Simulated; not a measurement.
# V_Ca in CaO (Fm-3m), charge +1, part 2 of 2

Wanted: the geometry of V_Ca at charge +1 in CaO (Fm-3m), and the states that it brings. We take a cell of 54 host atoms with 1 Ca taken out.

Plane-wave PAW DFT, r2SCAN; relaxation and single points of a defect supercell at fixed charge in a uniform background.

So far: Starting point; Relaxation, r2SCAN.

## (3) Levels and charges at this geometry

Level of this step: plane-wave PAW DFT, r2SCAN; single point of a charged defect supercell on the structure relaxed with r2SCAN; PAW set soft_1.

The relaxed structure is kept and the sampling changed to a 2×2×2 shifted mesh. This run also reports how far each state near the gap is spread, and the spin density at the nuclei.

The sampling is now a 2×2×2 shifted mesh.

Contents of qp1_M1.point/input.yaml:

```yaml
crystal:
  checkpoint: "../qp1_M1.relax.run"
  host: checkpoint
total_charge: 1
basis:
  ecutwfc: 500
  xc_grid: 2
hamiltonian:
  xc: r2scan
  pseudopotentials: { kind: paw, paw: { folder: soft_1 } }
kpoints:
  mp_grid: { grid: [2, 2, 2], shift: [0.5, 0.5, 0.5] }
magnetization:
  spin_polarized: true
  initial_magnetization: 1
  spin_locking: { lock_magnetization: hard }
scf:
  occupations: { method: fermi_dirac, width: 0.01 }
  max_iter: 80
output:
  forces: true
  eigenvalues: true
  charged_corrections:
    epsilon: 3.85
    static_epsilon: 16.67
    defect_position: [0.666667, 0.666667, 0.333333]
  eigenstates: { localisation: true }
  populations: true
  efg: {}
checkpoint:
  read: "../qp1_M1.relax.run"
  write: "../qp1_M1.point.run"
  compress: false
  write_wavefunctions: false
  write_every: 100000
```

Started as:

```bash
dft run input.yaml --threads 4 --pin off --max-ram 15073MiB --backend cpu --events-out ev --progress --plain --runs-dir out
```

Numbers of over 12 decimals in the logs are rounded to 6 here.

The program printed:

```text
[...]
crystal.checkpoint: the structure is that of <dir>, a `relax` run, at its step 7: its result, under r2scan at a charge of 1 e; 53 atoms read, 0 with a starting moment; crystal.structure_sha256 for this input is
[...]
Crystal: 53 atoms, lattice volume = 778.345 Å³
Basis set: ecut = 500 eV, 19795 PW (Γ), exchange–correlation on 160×160×160 points (8 copies of the dense FFT grid, shifted against one another)
Bands: 264, of which v1, the nominal top of the filled ones, is band 211 counted from 1 (210 counted from 0)
Symmetry: 1 space group operations
[...]
k-points: 4 of 8 (time reversal used)
[...]
Stability of the state it starts from, as read at its close in the collinear treatment: not read, because the mixer in use, unlike msr1, does not test its closes by its own steps (another_mixer); its run was given moments
Starting moments: Σ|m| = 1 μB on 53 of 53 sites; this step starts from the density that it was given
[...]
SCF iter  36: F=—  HF=-62815.363801 eV  |F-HF|=—  |Δ(HF+E_count)|=   9.56e-5  Δρ=1.75e-4 (↑1.22e-4 ↓1.75e-4)  dr2=1.08e-3  dr2_τ=8.01e-6  dr2_m=1.80e-5  M=1.000 μB ∫|m|=2.206 μB  ethr=1.43e-8  ⟨swp⟩=17.2  Hψ=11737  notcnv=0
[...]
iteration 36: the SCF's residuals had fallen too slowly under its mixing. It goes on by minimising its free energy, and can end on another state than longer mixing would; [...]
SCF iter  37: F=—  HF=-62815.364258 eV  |F-HF|=—  |Δ(HF+E_count)|=   4.57e-4  Δρ=1.62e-4 (↑1.06e-4 ↓1.62e-4)  dr2=2.31e-4  dr2_τ=6.90e-6  dr2_m=8.91e-5  M=1.000 μB ∫|m|=2.174 μB  ethr=1.43e-8  ⟨swp⟩=8.4  Hψ=12216  notcnv=0
[...]
SCF iter  46: F=-62815.413331 eV  HF=-62815.413331 eV  |F-HF|=1.05e-9  |Δ(HF+E_count)|=    0.00e0  Δρ=3.49e-7 (↑1.14e-7 ↓3.49e-7)  dr2=1.38e-9  dr2_τ=2.82e-11  dr2_m=2.57e-10  M=1.000 μB ∫|m|=2.444 μB  ethr=1.00e-12  ⟨swp⟩=1.0  Hψ=4927  notcnv=0
SCF 1 converged in 46 iterations: F = -62815.413331 eV  dr2 = 1.38e-9
[...]
SCF converged after 46 iterations
Stability not told: the SCF's own minimisation came to no verdict on its close, and a probe of this close did not settle it; the lowest value that the minimisation read is 4.3e-1 (residual 9.4e-2): no lower mode is shown, and none is ruled out
Magnetization: 1.0000 μB (211.0000 up, 210.0000 down)
Absolute magnetization: 2.4636 μB (∫|ρ↑−ρ↓|, with the PAW one-centre terms)
[...]
Per-site moments (μB) at R_I (Å): [(0.00235484, 0.927991), (-0.011766, 1.004171), (0.000811062, 1.004438), [... 50 left out ...]
Free energy (F): -62815.413331 eV
[...]
Internal energy: -62815.408238 eV  (E = F + TS)
E sigma→0 (E₀):  -62815.410785 eV
Entropy (-TS):   -0.005092 eV (-0.096 meV/atom)
Fermi energy:    6.320839 (↑ 6.298018, ↓ 6.400663) eV
[...]
--- Forces (eV/Å), atoms counted from 1 ---
  atom   1  Ca     0.00261105     0.00316432     0.06572089
  atom   2  O     -0.00527929    -0.00573878    -0.01042518
  [... 12 atoms left out ...]
  atom  15  Ca     0.01410879     0.05756138    -0.00868462
  [... 5 atoms left out ...]
  atom  21  Ca     0.04448873    -0.00835132    -0.00338548
  [... 6 atoms left out ...]
  atom  28  O     -0.01241712    -0.01312403     0.04816953
  [... 3 atoms left out ...]
  atom  32  O     -0.03037766     0.00785385    -0.02962552
  [... 1 atom left out ...]
  atom  34  O     -0.01104103     0.05054474     0.00447527
  [... 2 atoms left out ...]
  atom  37  Ca    -0.00437081    -0.09152708    -0.04481915
  [... 1 atom left out ...]
  atom  39  Ca     0.05862709     0.01546587    -0.01106625
  [... 4 atoms left out ...]
  atom  44  O      0.00855448    -0.03065774    -0.02941470
  [... 1 atom left out ...]
  atom  46  O      0.05027083    -0.01182608     0.00436107
  [... 3 atoms left out ...]
  atom  50  O      0.02141083     0.02174241    -0.06338586
  [... 3 atoms left out ...]
  max |Σ_I F_I| component: 2.75e-2 eV/Å
--- PAW observables at the nuclei: V_zz in 10²¹ V/m², potentials from the cell's mean, atoms counted from 1 ---
  [... 28 lines on atoms farther from the defect left out ...]
  atom  15  Ca V_zz =    +0.867697   η = 0.7528   by run symmetry: allowed
            electrostatic potential = -2215.468497 V   contact ρ = 41613.636534 e/Å³   contact ρ_s (e/Å³): all electrons -0.024656, valence -0.026694
  [... 10 lines on atoms farther from the defect left out ...]
  atom  21  Ca V_zz =    +0.834677   η = 0.8939   by run symmetry: allowed
[...]
atom  28  O  V_zz =    +5.720788   η = 0.0946   by run symmetry: allowed
[...]
atom  32  O  V_zz =    +5.758873   η = 0.1077   by run symmetry: allowed
[...]
atom  34  O  V_zz =    +5.165212   η = 0.1220   by run symmetry: allowed
[...]
atom  37  Ca V_zz =    +0.860180   η = 0.8695   by run symmetry: allowed
[...]
atom  39  Ca V_zz =    +0.866076   η = 0.7581   by run symmetry: allowed
[...]
atom  44  O  V_zz =    +5.736245   η = 0.1090   by run symmetry: allowed
[...]
atom  46  O  V_zz =    +5.124450   η = 0.1228   by run symmetry: allowed
[...]
atom  50  O  V_zz =    +3.988351   η = 0.1537   by run symmetry: allowed
[...]
--- Charged-cell corrections in eV (Makov–Payne, q = +1.000 e, ε = 3.850 of the electrons, 16.670 with the ions) ---
[...]
E_corr1          = +0.587187  (monopole, q²α_M/2εL)
  F Makov-Payne    = n/a  (the rows are of the electrons' constant alone; dft place-levels tells what screens the charge)
[...]
--- Band table (eV; the first three rows and the last of 8) ---
[...]
[... further k-points left out ...]
--- Löwdin populations: 53 sites ---
  site symbol       q [e]    m [muB]
     0     Ca      8.3321    -0.0009
     1      O      7.3137    -0.0130
  [... 12 atoms left out ...]
    14     Ca      8.3282    -0.0018
  [... 5 atoms left out ...]
    20     Ca      8.3276    -0.0020
  [... 6 atoms left out ...]
    27      O      7.2111     0.2565
  [... 3 atoms left out ...]
    31      O      7.2079     0.2577
  [... 1 atom left out ...]
    33      O      7.2187     0.2359
  [... 2 atoms left out ...]
    36     Ca      8.3280    -0.0018
  [... 1 atom left out ...]
    38     Ca      8.3282    -0.0018
  [... 4 atoms left out ...]
    43      O      7.2083     0.2569
  [... 1 atom left out ...]
    45      O      7.2195     0.2344
  [... 3 atoms left out ...]
    49      O      7.2432     0.1928
  [... 3 atoms left out ...]
  spilling = 0.017377 (of n_electrons = 421.000000)
```

Wall time 40 min (4 threads of Arm Neoverse V2, shared host); peak memory 7.9 GiB.

In the SCF lines HF is the Harris–Foulkes energy and dr2 the Hartree energy of the density residual, in eV; the loop may stop once dr2 is under the threshold and the program's other checks hold. Hψ counts applications of the Hamiltonian.

Under r2SCAN at a 2×2×2 shifted mesh the largest force component on this structure is 0.11 eV/Å, so it isn't at rest in these settings.

From eigenstates.tsv, first k-point; energies on the run's zero. The participation number counts the atoms that a state is spread over, of 53; bands count from 0.

```tsv
spin	band	energy (eV)	occupation	participation	largest share on	share
down	204	6.129	1.00	20.2	O24	0.07
down	205	6.175	1.00	21.0	O50	0.12
down	206	6.182	1.00	19.9	O34	0.09
down	207	6.317	1.00	13.1	O50	0.20
down	208	6.336	1.00	17.4	O46	0.14
down	209	6.337	1.00	11.9	O34	0.17
down	210	6.518	0.00	10.9	O28	0.21
down	211	6.535	0.00	9.9	O44	0.16
down	212	11.355	0.00	41.9	Ca5	0.04
down	213	11.400	0.00	42.1	Ca5	0.04
down	214	11.410	0.00	42.3	Ca31	0.03
up	204	6.053	1.00	22.1	O22	0.07
up	205	6.062	1.00	23.8	O14	0.07
up	206	6.095	1.00	23.1	O18	0.07
up	207	6.097	1.00	22.3	O4	0.09
up	208	6.113	1.00	23.8	O4	0.07
up	209	6.219	1.00	26.7	O8	0.05
up	210	6.383	0.00	26.4	O4	0.05
up	211	6.383	0.00	26.3	O51	0.05
up	212	11.354	0.00	41.9	Ca5	0.04
up	213	11.400	0.00	42.1	Ca5	0.04
up	214	11.409	0.00	42.3	Ca31	0.03
```

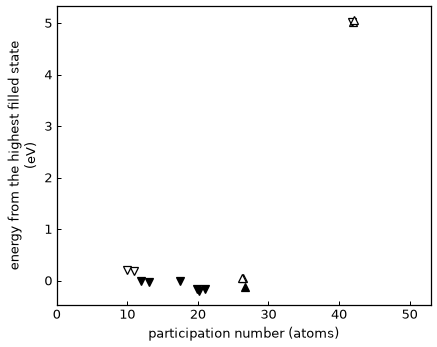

States next to the filling edge at the first k-point: energy against spread. Filled marks are occupied, open marks empty; triangles up and down are the spins.

Löwdin populations of the atoms near the centre, and their excess over far atoms of the same element, which can also hold differences between inequivalent host sites (the log counts sites from 0):

```tsv
atom	distance from the centre (Å)	electrons	excess
O34	2.62	7.219	-0.094
O32	2.62	7.208	-0.105
O46	2.62	7.220	-0.093
O44	2.63	7.208	-0.105
O28	2.63	7.211	-0.102
O50	2.63	7.243	-0.070
Ca39	3.38	8.328	-0.007
Ca15	3.39	8.328	-0.007
```

The largest moments in the atoms' spheres: O32 0.23, O44 0.23, O28 0.23, O34 0.21, O46 0.21, O50 0.17 μB.

From the caveats of place-levels on the r2SCAN run of this state at a 2×2×2 shifted mesh, each cut to its opening words:

- charge +1 (1 μB): it parts from the run at its places by a charge that spreads by about 2 Å along one vector (1.5 Å or more is wide), by the spins about the atoms, where the [...]
- charge +1 (1 μB): a band-filling correction moves a carrier to the host's band edge, which changes its energy by -0.181 eV
- charge +1 (1 μB): its alignment with the host at atomic sites is doubtful: the cell is too small to show whether the defect's potential has decayed: take a larger one
- charge +1 (1 μB): its moments are held at its close (magnetization.spin_locking), by a field of 0.020 eV a Bohr magneton, and its energy and levels are of the state that this [...]
- charge +1 (1 μB): flagged: stability check not made

## (4) Outcome

```json
{
 "charge": "+1",
 "total moment": "1.00 μB, locked in the input",
 "energy gained in the first finished relaxation of this state as set up": "1.13 eV, from the randomly displaced start",
 "largest displacement from the ideal sites": "0.20 Å",
 "atoms nearest to the centre": "O 2.62, O 2.62, O 2.62, O 2.63, O 2.63, O 2.63 Å",
 "states at the filling edge": "filled in part",
 "largest moment in an atom's sphere": "0.23 μB on O32; 4 others come within a tenth of that"
}
```

In words: At charge +1 the cell relaxes by 1.13 eV from its start (a figure that depends in part on that start) in its first finished relaxation; after the last one (r2SCAN) atoms stand up to 0.20 Å from the ideal sites. place-levels (r2SCAN) holds charge +1 at 1 μB, and puts (+1/0) at 0.00 eV (with band filling) above the valence top, with a gap of 4.20 eV. The energy fell by 1.130 eV from the randomly displaced start; against the sites as typed, O50 ends farthest off, by 0.20 Å, once the mean shift is taken out. Against a neutral run at the same places, place-levels reads the difference in charge as wide (2.03 Å where it is widest against the cell, wide from 1.46 Å); the carrier so read can be that of either run. Under r2SCAN at a 2×2×2 shifted mesh, some levels at the filling edge are filled in part, under a smearing of 0.01 eV. Under r2SCAN at a 2×2×2 shifted mesh, the place-levels run that reads this state adds a band-filling term of -0.18 eV, which it does where it finds carriers beyond a band edge of the host. What this leaves open: r2SCAN makes the gap too small and tends to spread out bound carriers; force components of up to 0.11 eV/Å remain in a run at the final settings.

[Logs are printed without paths, hosts, clocks, repeated set-up lines and the standing remarks that a program may print on its own settings, such as how far it seeks lower states.]

[Hosts, paths, dates, database ids (printed as entryN), source tags and the programs' standing remarks are cut or masked in the printed files.]

[A defect's name tells the site on which it was built; relaxed atoms can leave that site.]

[For some hosts the program warned that the k-mesh of the response run may be too coarse for force constants and the static dielectric constant; such warnings are not shown here.]
